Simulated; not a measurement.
# Atomic motion in the optical modes of ZnCu₂SnSe₄

ZnCu₂SnSe₄ in the tetragonal space group I4̄. Drawn are two of the zone-centre modes. The arrows give direction and relative size of each atom's displacement. Modes computed with PBEsol by linear response (a plane-wave cutoff of 420 eV and 12 × 12 × 12 k-points), at the computed lattice constants.

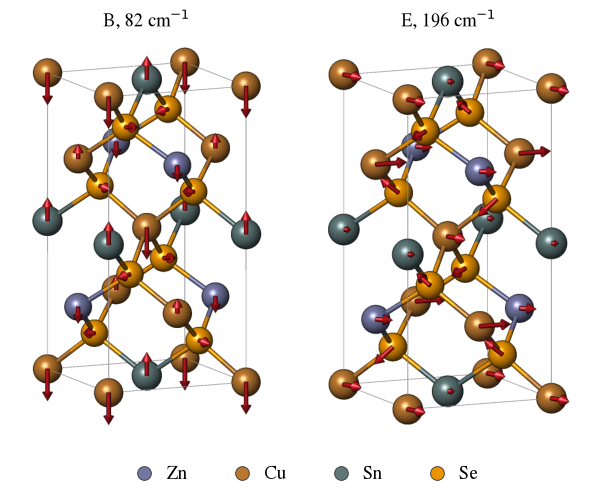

- The B mode at 82 cm⁻¹: Se has 35 % of the kinetic energy.
- The E mode at 196 cm⁻¹ is twofold, so the motion can also point elsewhere; in it Se has 54 % of the kinetic energy.

The run (DFPT phonons, PBEsol, ZnCu2SnSe4, 8 atoms, k-mesh 12×12×12, cutoff 420 eV) took 71 s on 1 × NVIDIA GB200 (shared by up to 2 runs) with 16 threads of Arm Neoverse V2, shared host.
